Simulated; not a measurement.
The system is TiBrO, space group Pmmn.

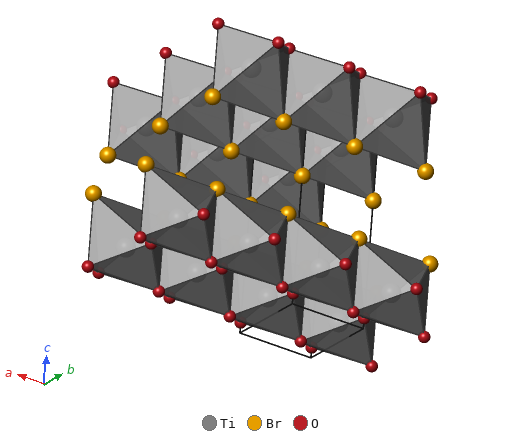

The structure (titanium grey, bromine orange, oxygen red). 3×2×1 cells are drawn. Some periodic images of atoms are drawn too.

```xyz
6
Lattice="3.4870 0.0000 0.0000 0.0000 3.7870 0.0000 0.0000 0.0000 8.5290" Properties=species:S:1:pos:R:3 pbc="T T T"
Ti    0.0000    1.8935    0.9450
Ti    1.7435    0.0000    7.5840
Br    1.7435    1.8935    2.7975
Br    0.0000    0.0000    5.7315
O     1.7435    1.8935    8.0599
O     0.0000    0.0000    0.4691
```

Level of theory: PBEsol with U = 3 eV on Ti d; plane-wave spin-polarised DFT, collinear, default PAW files, self-consistent single point. Settings: cutoff 420 eV, 10×8×4 k-mesh, Fermi-Dirac occupations, smearing width 0.02 eV, search for lower states off, initial order antiferro +-, supercell matrix ([1, 0, 0], [0, 1, 0], [0, 0, 1]), start orbitals matrices of the lowest run, PAW set soft 2, starting moments 1 -1 0 0 0 0 μB. Functional: PBEsol with U = 3 eV on Ti d. The cell is a database entry; whether it is the phase that this substance takes at low temperature was not checked, so the results belong to this structure alone. The program's own search for lower states was off in the run that this rests on.

Question: Predict the site moment.

Opposed moments of equal size cancel, so the cell has no net moment. Symmetry leaves 3 kinds of site among the 6 atoms, and equivalent atoms carry values of equal size. Of the site moment by atom, the largest in size is 0.679 μB, on Ti1.

Site moment by atom:

| atom | site moment (μB) |
| --- | --- |
| Ti1 | 0.679 |
| Ti2 | -0.679 |
| Br3 | -0.007 |
| Br4 | 0.007 |
| O5 | 0.030 |
| O6 | -0.030 |

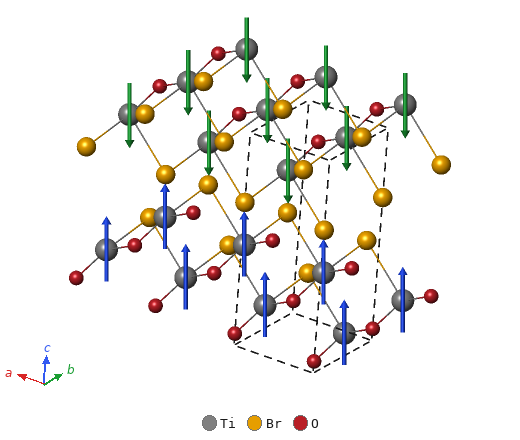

Site moment as arrows, the longest 0.679 μB. Up and down stand for the sign. Arrows give size and sign along the axis of quantisation, drawn up and down the page. The two directions have two colours. 3×2×1 cells are drawn.

Run time: 43 s on 4 threads of Arm Neoverse V1, shared host (SCF, PBEsol+U, spin-polarised, TiBrO, 6 atoms, k-mesh 10×8×4, cutoff 420 eV).

[Logs and program files are shortened in this print: banners, set-up blocks, solver, clock and traceback lines can be left out without a mark of their own.]

[Logs are printed without paths, hosts, clocks, repeated set-up lines and the standing remarks that a program may print on its own settings, such as how far it seeks lower states.]

[Hosts, paths, dates, database ids (printed as entryN), source tags and the programs' standing remarks are cut or masked in the printed files.]

[Where a cell is said to come from a database of computed structures, the database is the Materials Project.]
